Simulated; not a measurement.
# MgF2 (P4_2/mnm):V_Mg, thermodynamic levels from a 72-atom cell

Aim: at which Fermi levels does V_Mg in MgF2 (P4_2/mnm) change its charge? The model is a cell of 72 host atoms with 1 Mg taken out.

Method: place-levels on PBEsol runs: charge-transition levels and formation energies with image-charge correction and potential alignment at the atomic sites; PAW set soft_1.

In doubt: warnings of the run leave room for a lower electronic state (in some of the runs), so energies may not be the lowest and differences between runs may mislead.

## 1. The starting structure

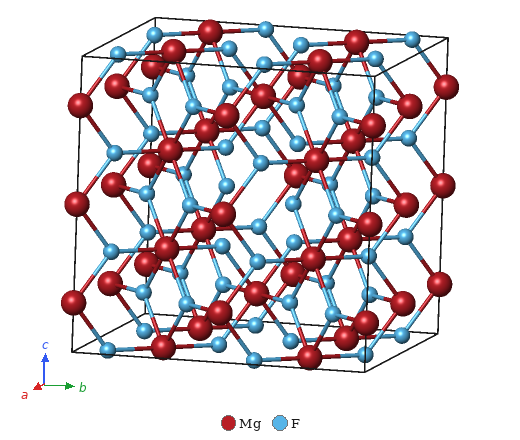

Start, viewed slightly off an axis; magnesium red, fluorine blue. Some periodic images of atoms are drawn too.

The cell holds 71 atoms: 23 Mg and 48 F. Its edges and angles: a = 9.140 Å, b = 9.140 Å, c = 9.053 Å, α = 90.0°, β = 90.0°, γ = 90.0°. It derives from MgF2 (space group P4_2/mnm). Nearest the centre at fractional (0.500, 0.500, 0.667): F15 at 1.96 Å, F70 at 1.96 Å, F48 at 1.97 Å, F28 at 1.97 Å, F54 at 1.97 Å, F34 at 1.97 Å, Mg62 at 3.02 Å, Mg56 at 3.02 Å.

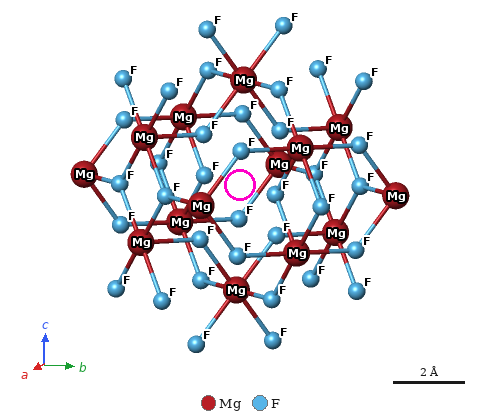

The atoms within 5 Å of the centre. A ring marks the centre wherever it is empty.

As a file:

```xyz
71
Lattice="9.1396 0.0000 0.0000 0.0000 9.1396 0.0000 0.0000 0.0000 9.0531" Properties=species:S:1:pos:R:3 pbc="T T T"
Mg    2.2849    2.2849    1.5088
Mg    0.0000    0.0000    0.0000
F     3.1830    3.1830    0.0000
F     3.6716    0.8981    1.5088
F     1.3868    1.3868    0.0000
F     0.8981    3.6716    1.5088
Mg    2.2849    2.2849    4.5265
Mg    0.0000    0.0000    3.0177
F     3.1830    3.1830    3.0177
F     3.6716    0.8981    4.5265
F     1.3868    1.3868    3.0177
F     0.8981    3.6716    4.5265
Mg    2.2849    2.2849    7.5442
Mg    0.0000    0.0000    6.0354
F     3.1830    3.1830    6.0354
F     3.6716    0.8981    7.5442
F     1.3868    1.3868    6.0354
F     0.8981    3.6716    7.5442
Mg    2.2849    6.8547    1.5088
Mg    0.0000    4.5698    0.0000
F     3.1830    7.7528    0.0000
F     3.6716    5.4679    1.5088
F     1.3868    5.9565    0.0000
F     0.8981    8.2414    1.5088
Mg    2.2849    6.8547    4.5265
Mg    0.0000    4.5698    3.0177
F     3.1830    7.7528    3.0177
F     3.6716    5.4679    4.5265
F     1.3868    5.9565    3.0177
F     0.8981    8.2414    4.5265
Mg    2.2849    6.8547    7.5442
Mg    0.0000    4.5698    6.0354
F     3.1830    7.7528    6.0354
F     3.6716    5.4679    7.5442
F     1.3868    5.9565    6.0354
F     0.8981    8.2414    7.5442
Mg    6.8547    2.2849    1.5088
Mg    4.5698    0.0000    0.0000
F     7.7528    3.1830    0.0000
F     8.2414    0.8981    1.5088
F     5.9565    1.3868    0.0000
F     5.4679    3.6716    1.5088
Mg    6.8547    2.2849    4.5265
Mg    4.5698    0.0000    3.0177
F     7.7528    3.1830    3.0177
F     8.2414    0.8981    4.5265
F     5.9565    1.3868    3.0177
F     5.4679    3.6716    4.5265
Mg    6.8547    2.2849    7.5442
Mg    4.5698    0.0000    6.0354
F     7.7528    3.1830    6.0354
F     8.2414    0.8981    7.5442
F     5.9565    1.3868    6.0354
F     5.4679    3.6716    7.5442
Mg    6.8547    6.8547    1.5088
Mg    4.5698    4.5698    0.0000
F     7.7528    7.7528    0.0000
F     8.2414    5.4679    1.5088
F     5.9565    5.9565    0.0000
F     5.4679    8.2414    1.5088
Mg    6.8547    6.8547    4.5265
Mg    4.5698    4.5698    3.0177
F     7.7528    7.7528    3.0177
F     8.2414    5.4679    4.5265
F     5.9565    5.9565    3.0177
F     5.4679    8.2414    4.5265
Mg    6.8547    6.8547    7.5442
F     7.7528    7.7528    6.0354
F     8.2414    5.4679    7.5442
F     5.9565    5.9565    6.0354
F     5.4679    8.2414    7.5442
```

Known beforehand: the electronic dielectric constant, (2.03, 2.03, 2.06), and the static one, (5.73, 5.73, 4.84), from a response run on this crystal (DFPT, PBEsol) at that run's own cell.

The relaxed host is scaled by −1.5 % along all axes; the dielectric constants are those of the unstrained host.

The cell's shortest repeat is 9.1 Å.

## 2. The runs of each charge state

A transition level is the Fermi level at which two charge states cost the same, so each charge needs its own total energy, at its own relaxed structure.

Each atom starts 0.05 Å or so off its site in a random direction: a symmetric start keeps its symmetry, and would miss off-centre moves and Jahn–Teller distortions. Forces are taken at one point at (¼, ¼, ¼). The cell holds 2 electrons more than the neutral one, with a uniform background that keeps it neutral on the whole.

The sampling was tested on the host first: at the k-points planned (1x1x1 shifted 0.25 0.25 0.25) its energy lies 0.000 eV an atom from the dense-mesh value, under the bound of 0.02 eV set for this test; that bounds the host's error, not the defect's.

One of the inputs; charge, spin and start change from state to state.

qm2.relax/input.yaml

```yaml
crystal:
  lattice:
    - [4.56977809, 0.0, 0.0]
    - [0.0, 4.56977809, 0.0]
    - [0.0, 0.0, 3.01768657]
  atoms:
    - { symbol: Mg, position: [0.5, 0.5, 0.5] }
    - { symbol: Mg, position: [0.0, 0.0, 0.0] }
    - { symbol: F, position: [0.69653738, 0.69653738, 0.0] }
    - { symbol: F, position: [0.80346262, 0.19653738, 0.5] }
    - { symbol: F, position: [0.30346262, 0.30346262, 0.0] }
    - { symbol: F, position: [0.19653738, 0.80346262, 0.5] }
  supercell: [2, 2, 3]
  defects: [{ vacancy: 67 }]
total_charge: -2
basis:
  ecutwfc: 420
  xc_grid: 2
hamiltonian:
  xc: pbesol
  pseudopotentials: { kind: paw, paw: { folder: soft_1 }, xc_functional: pbe }
kpoints:
  mp_grid: { grid: [1, 1, 1], shift: [0.25, 0.25, 0.25] }
scf:
  occupations: { method: fixed }
  max_iter: 60
output:
  forces: true
  charged_corrections: { epsilon: [2.03, 2.03, 2.06], static_epsilon: [5.73, 5.73, 4.84] }
relax:
  f_tol: 0.02
  max_steps: 80
  random_displacement: { amplitude: 0.05, seed: 2898 }
checkpoint:
  write: "../qm2.relax.run"
  compress: false
  write_wavefunctions: true
  write_every: 100000
```

On the command line:

```bash
> dft run input.yaml --threads 4 --pin off --max-ram 15073MiB --backend cpu --events-out ev --progress --plain --runs-dir out
```

The relaxed structure is kept and the sampling changed to a 2×2×2 shifted mesh.

The run of this state that the levels use, under PBEsol:

qm2.point/input.yaml

```yaml
crystal:
  checkpoint: "../qm2.relax.run"
  host: checkpoint
total_charge: -2
basis:
  ecutwfc: 420
  xc_grid: 2
hamiltonian:
  xc: pbesol
  pseudopotentials: { kind: paw, paw: { folder: soft_1 }, xc_functional: pbe }
kpoints:
  mp_grid: { grid: [2, 2, 2], shift: [0.5, 0.5, 0.5] }
scf:
  occupations: { method: fermi_dirac, width: 0.01 }
  max_iter: 60
output:
  forces: true
  eigenvalues: true
  charged_corrections:
    epsilon: [2.03, 2.03, 2.06]
    static_epsilon: [5.73, 5.73, 4.84]
    defect_position: [0.5, 0.5, 0.666667]
  eigenstates: { localisation: true }
  populations: true
checkpoint:
  read: "../qm2.relax.run"
  write: "../qm2.point.run"
  compress: false
  write_wavefunctions: false
  write_every: 100000
```

Relaxations under PBEsol at one point at (¼, ¼, ¼); times on 4 threads of Arm Neoverse V2, shared host:

```
charge  moment (μB)  occupations        outcome  steps  largest displacement against the far atoms (Å)     time
    −2            0        fixed      converged      5                                            0.21     55 s
    −1            1        fixed      converged      5                                            0.14  3.9 min
     0            0        fixed  not converged      -                                               -     44 s
     0            0  fermi-dirac      converged      5                                            0.13    2 min
    +1            1        fixed  not converged      -                                               -  1.9 min
    +1            1  fermi-dirac      converged      6                                            0.15   11 min
     0            2        fixed      converged      6                                            0.13  4.6 min
```

Single points under PBEsol at a 2×2×2 shifted mesh; times on 4 threads of Arm Neoverse V2, shared host:

| charge | moment (μB) | occupations | outcome | time |
| --- | --- | --- | --- | --- |
| −2 | 0 | fermi-dirac | converged | 60 s |
| −1 | 1 | fermi-dirac | converged | 4.4 min |
| 0 | 0 | fermi-dirac | converged | 1.7 min |
| +1 | 1 | fermi-dirac | converged | 5.2 min |
| 0 | 2 | fermi-dirac | converged | 5.3 min |

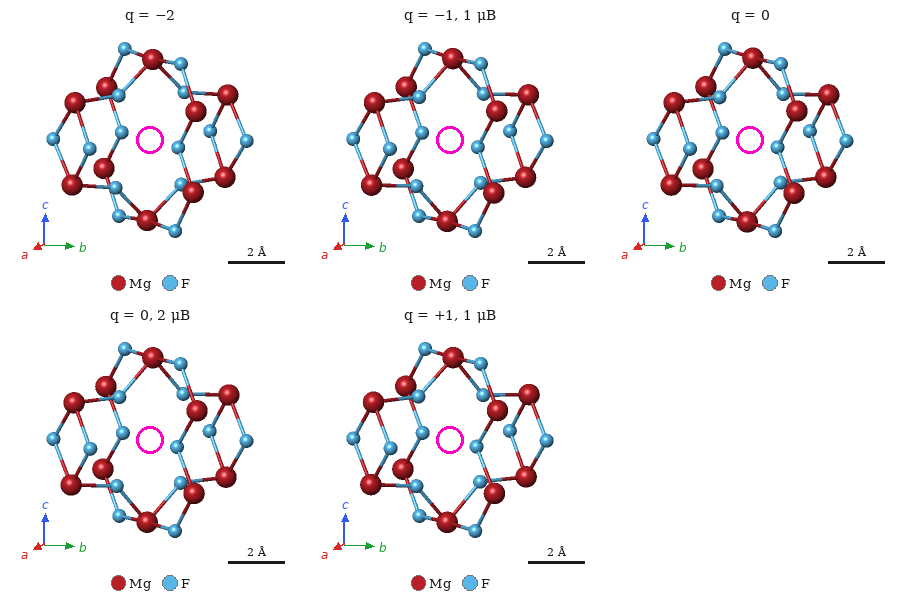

The structures near the centre after relaxation with PBEsol, by charge. A ring marks the centre wherever it is empty.

Distances (Å) from the ideal centre to the nearest atoms after relaxation with PBEsol:

```csv
charge,moment (μB),1.,2.,3.,4.,5.,6.
−2,0,F 1.98,F 1.99,F 2.18,F 2.18,F 2.18,F 2.18
−1,1,F 1.94,F 1.95,F 2.11,F 2.11,F 2.11,F 2.11
0,0,F 1.93,F 1.93,F 2.09,F 2.09,F 2.10,F 2.10
0,2,F 1.90,F 1.90,F 2.10,F 2.10,F 2.10,F 2.10
+1,1,F 1.90,F 1.90,F 2.05,F 2.05,F 2.10,F 2.12
```

## 3. Levels against the band edges, PBEsol

A charged cell interacts with its images and the background, and its potential has another zero than the host's. place-levels removes the first by a point-charge model, screened by the static dielectric constant since the ions have relaxed around the charge, and the second by comparing potentials at atoms far from the defect.

The host is a run of the defect-free crystal in the same cutoffs, grids and k-points, so that basis and sampling errors cancel in part in the differences. Its band edges come from a run of the primitive cell that searches the zone for them. The host is run in a cell of 18 atoms on a matching mesh. Chemical potentials are energies per atom of Mg (hcp), run with the same functional and cutoff.

levels.point.yaml

```yaml
host:
  run: host.point.run
  levels_from: { run: edges.point.run }
states: [qm2.point.run, qm1_M1.point.run, q0.point.run, qp1_M1.point.run, q0_M2.point.run]
geometry_from:
  qm2.point.run: qm2.relax.run
  qm1_M1.point.run: qm1_M1.relax.run
  q0.point.run: q0.relax_smeared.run
  qp1_M1.point.run: qp1_M1.relax_smeared.run
  q0_M2.point.run: q0_M2.relax.run
  host.point.run: host.relax.run
chemical_potentials:
  Mg:
    energy: -1912.054729
    dataset: "<sha256 of the dataset>"
epsilon: [2.03, 2.03, 2.06]
static_epsilon: [5.73, 5.73, 4.84]
vertical:
  - { from: qm2.point.run, to: qm2.point_neutral.run }
  - { from: qm1_M1.point.run, to: qm1_M1.point_neutral.run }
  - { from: qp1_M1.point.run, to: qp1_M1.point_neutral.run }
```

On the command line:

```bash
> dft place-levels levels.point.yaml -- --threads 4 --pin off --max-ram 15073MiB
```

Numbers of over 12 decimals in the logs are rounded to 6 here.

What it wrote:

```text
[... repeated set-up lines and file paths are left out, and long positions are rounded to six places ...]
(+1/0) 0.000 eV above the valence edge (-0.348 eV without the band-filling correction), 7.193 eV under the conduction edge
(0/-1) 0.537 eV above the valence edge, 6.656 eV under the conduction edge
(-1/-2) 1.710 eV above the valence edge, 5.483 eV under the conduction edge
formation energy of charge +1: +13.280 eV with the Fermi level at the valence edge
formation energy of charge 0: +13.280 eV with the Fermi level at the valence edge
formation energy of charge -1: +13.817 eV with the Fermi level at the valence edge
formation energy of charge -2: +15.527 eV with the Fermi level at the valence edge
vertical -2 to 0: no energy, since no alignment is typed
  the change from vertical[0].from (qm2.point.run) to vertical[0].to (qm2.point_neutral.run): by its potential at epsilon [2.03, 2.03, 2.06] it stands at 0.501 0.500 0.667, with an rms radius of about 4.4 Å (2.4 2.4 2.7 Å across the planes of the cell's [...]
vertical -1 to 0: no energy, since no alignment is typed
  the change from vertical[1].from (qm1_M1.point.run) to vertical[1].to (qm1_M1.point_neutral.run): by its spins about the atoms it stands at 0.500 0.500 0.667, with an rms radius of about 2.8 Å (1.6 1.6 1.8 Å across the planes of the cell's vectors); [...]
vertical +1 to 0: no energy, since no alignment is typed
  the change from vertical[2].from (qp1_M1.point.run) to vertical[2].to (qp1_M1.point_neutral.run): by its potential at epsilon [2.03, 2.03, 2.06] it stands at 0.522 0.472 0.694, with an rms radius of about 4.7 Å (2.7 2.7 2.8 Å across the planes of the cell's [...]
  edges by pbesol of host.levels_from (edges.point.run), its mesh sampled to repeats of 27.16 Å (the valence edge +0.106 eV and the conduction edge -0.600 eV from those of the host's own run), gap 7.193 eV; the host is sampled to repeats of 25.73 Å
  the defect's cells are sampled to repeats of 25.73 Å, like sampling
  charge +1: -82507.2181 eV with its correction of -0.118 eV, at epsilon [5.73, 5.73, 4.84], aligned at sites: -0.5310 eV, mean over 39 atomic sites at or beyond 4.53 Å from the defect at [0.5000, 0.5000, 0.6667], with +0.000153 for the charge's moments and [...]
  states[3] (qp1_M1.point.run): levels filled in part (TS 0.004 eV): its energy is of no whole electron's
  charge 0: +0.000 eV for its dipole among its images, +0.000 omitted
  states[4] (q0_M2.point.run): levels filled in part (TS 0.005 eV): its energy is of no whole electron's
  charge -1: -82501.7261 eV with its correction of +0.698 eV, at epsilon [5.73, 5.73, 4.84], aligned at sites: -0.2844 eV, mean over 39 atomic sites at or beyond 4.53 Å from the defect at [0.5000, 0.5000, 0.6667], with -0.010780 for the charge's moments and [...]
  states[1] (qm1_M1.point.run): levels filled in part (TS 0.008 eV): its energy is of no whole electron's
  charge -2: -82497.3647 eV with its correction of +2.134 eV, at epsilon [5.73, 5.73, 4.84], aligned at sites: -0.2408 eV, mean over 39 atomic sites at or beyond 4.53 Å from the defect at [0.5000, 0.5000, 0.6667], with -0.017678 for the charge's moments and [...]
  charge 0: states[2] (q0.point.run) stands 0.164 eV higher, with a moment of 0.00 μB against 2.00
  states[2] (q0.point.run): levels filled in part (TS 0.020 eV): its energy is of no whole electron's
  of states[3] (qp1_M1.point.run): it parts from the run at its places by a charge that spreads by about 2.8 Å along one vector (1.6 Å or more is wide), by its potential at epsilon [2.03, 2.03, 2.06], taken for that of held ions (one typed too small widens [...]
  of states[1] (qm1_M1.point.run): it parts from the run at its places by a charge that spreads by about 1.8 Å along one vector (1.6 Å or more is wide), by the spins about the atoms, where the cell does not tell a trapped carrier from a band state. [...]
  of states[0] (qm2.point.run): it parts from the run at its places by a charge that spreads by about 2.7 Å along one vector (1.6 Å or more is wide), by its potential at epsilon [2.03, 2.03, 2.06], taken for that of held ions (one typed too small widens it), [...]
  of vertical[0].from (qm2.point.run): its displacements don't fall off away from the defect: farther atoms stand 0.01 Å off the host's places. [...]
  vertical[0].to (qm2.point_neutral.run): levels filled in part (TS 0.013 eV): its energy is of no whole electron's
  of vertical[0].to (qm2.point_neutral.run): its displacements don't fall off away from the defect: farther atoms stand 0.01 Å off the host's places. [...]
  vertical[1].from (qm1_M1.point.run): levels filled in part (TS 0.008 eV): its energy is of no whole electron's
  of vertical[1].from (qm1_M1.point.run): it parts from the run at its places by a charge that spreads by about 1.8 Å along one vector (1.6 Å or more is wide), by the spins about the atoms, where the cell does not tell a trapped carrier from a band state. [...]
  vertical[1].to (qm1_M1.point_neutral.run): levels filled in part (TS 0.017 eV): its energy is of no whole electron's
  vertical[2].from (qp1_M1.point.run): levels filled in part (TS 0.004 eV): its energy is of no whole electron's
  of vertical[2].from (qp1_M1.point.run): its displacements don't fall off away from the defect: farther atoms stand 0.01 Å off the host's places. [...]
  vertical[2].to (qp1_M1.point_neutral.run): levels filled in part (TS 0.024 eV): its energy is of no whole electron's
  of vertical[2].to (qp1_M1.point_neutral.run): its displacements don't fall off away from the defect: farther atoms stand 0.01 Å off the host's places. [...]
```

Run time: 0.45 s. Hardware: 4 threads of Arm Neoverse V2, shared host.

Levels between the charges placed, in eV above the valence top:

```
        gap (eV)  (+1/0)  (0/−1)  (−1/−2)
PBEsol      7.19    0.00    0.54     1.71
```

Corrections by state:

| charge | moment (μB) | image terms and alignment (eV) | band filling (eV) | ε used | over the lowest of its charge, as the program ranks them, band filling apart (eV) |
| --- | --- | --- | --- | --- | --- |
| +1 | 1.0 | -0.118 | -0.348 | principal values (4.84, 5.73, 5.73) | 0.000 |
| 0 | 2.0 | 0.000 | - | - | 0.000 |
| −1 | 1.0 | 0.698 | - | principal values (4.84, 5.73, 5.73) | 0.000 |
| −2 | 0.0 | 2.134 | - | principal values (4.84, 5.73, 5.73) | 0.000 |
| 0 | 0.0 | 0.000 | - | - | 0.164 |

The charged structures listed were also run neutral, and place-levels reads from each pair, by the potential or the spins, how wide the charge is by which they differ; that can be the carrier of either run.

```csv
charge,rms radius (Å),spread where it is widest against the cell (Å),wide from (Å),reading
+1,4.7,2.84,1.57,wide
−1,2.8,1.75,1.57,wide
−2,4.4,2.71,1.57,wide
```

The neutral runs of these pairs need not share the spin of the lowest neutral state, and very wide values only mean spread over the cell.

From the program's caveats on the states, each cut to its opening words:

- charge +1 (1 μB): it parts from the run at its places by a charge that spreads by about 2.8 Å along one vector (1.6 Å or more is wide), by its potential at epsilon [2.03, 2.03, [...]
- charge +1 (1 μB): a band-filling correction moves a carrier to the host's band edge, which changes its energy by -0.348 eV
- charge +1 (1 μB), −2: its displacements don't fall off away from the defect: farther atoms stand 0.01 Å off the host's places
- charge +1 (1 μB): its moments are held at its close (magnetization.spin_locking), by a field of 0.029 eV a Bohr magneton, and its energy and levels are of the state that this [...]
- charge −1 (1 μB): it parts from the run at its places by a charge that spreads by about 1.8 Å along one vector (1.6 Å or more is wide), by the spins about the atoms, where the [...]
- charge −2: it parts from the run at its places by a charge that spreads by about 2.7 Å along one vector (1.6 Å or more is wide), by its potential at epsilon [2.03, 2.03, [...]

Chemical potentials of the elements' reference phases, run alike. Formation energies (elemental references), with the Fermi level at the valence top and at the conduction bottom (gap 7.19 eV):

```csv
charge,at valence top (eV),at conduction bottom (eV),correction included (eV)
+1,13.28,20.47,-0.47
0,13.28,13.28,0.00
−1,13.82,6.62,0.70
−2,15.53,1.14,2.13
```

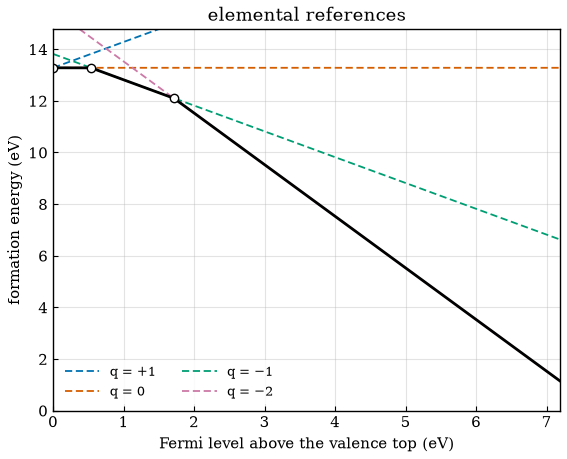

Formation energy against Fermi level; the thick line follows the lowest charge state and circles mark the transition levels.

The charge transition levels (eV, zero at the valence-band top of the host):

|  | conduction bottom | valence top |
| --- | --- | --- |
| V_Mg | 7.19 | 0.00 |

|  | level | energy (eV) |
| --- | --- | --- |
| V_Mg | (+1/0) | 0.00 |
| V_Mg | (0/−1) | 0.54 |
| V_Mg | (−1/−2) | 1.71 |

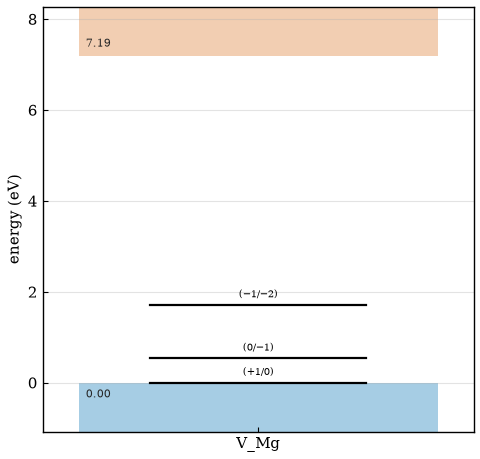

Charge transition levels. Shaded: valence and conduction bands.

## 4. Results

| Property | Result |
| --- | --- |
| gap of the host | 7.19 eV (PBEsol) |
| level (plus 1/0) | 0.00 eV above the valence top (-0.35 eV above the valence top without the band-filling term) |
| level (0/minus 1) | 0.54 eV above the valence top |
| level (minus 1/minus 2) | 1.71 eV above the valence top |
| lowest of the charges placed, just above the valence top (0.02 eV) | 0 |
| lowest of the charges placed, just below the conduction bottom (0.02 eV) | −2 |
| lowest formation energy at mid-gap of the charges run, elemental references | 8.33 eV |

**Reading.** Of the charges placed (−2, −1, 0 and +1), the lowest changes at 0.54 eV (0/−1) and 1.71 eV (−1/−2) above the valence top, in a gap of 7.19 eV. (0/−1) lies nearer to a band edge than the share of the finite-size correction in it (0.70 eV), and that correction holds for a localised charge alone. Charges below −2 were not placed, so these runs say nothing of levels that involve them. States placed: +1 at 1 μB; 0 at 2 μB and 0 μB; −1 at 1 μB; −2 at 0 μB. Other spin states or structures, where not listed, weren't placed. The program finds carriers beyond a band edge of the host and adds a band-filling term at charge +1 (-0.35 eV); steps to such a charge show no bound level, and a defect level inside a band would be read the same way. Corrections reach 2.1 eV, so the cell is small for these charges and their levels are rough. What this leaves open: PBEsol makes the gap too small and tends to spread out bound carriers; where a gas molecule sets a chemical potential or the host's formation energy, its binding is uncorrected.

[Logs are printed without paths, hosts, clocks, repeated set-up lines and the standing remarks that a program may print on its own settings, such as how far it seeks lower states.]

[Hosts, paths, dates, database ids (printed as entryN), source tags and the programs' standing remarks are cut or masked in the printed files.]

[Where a table of states has a column of steps, it counts the stored structures, which are thinned; the runs took as many ionic steps or more.]

[A defect's name tells the site on which it was built; relaxed atoms can leave that site.]

[For some hosts the program warned that the k-mesh of the response run may be too coarse for force constants and the static dielectric constant; such warnings are not shown here.]
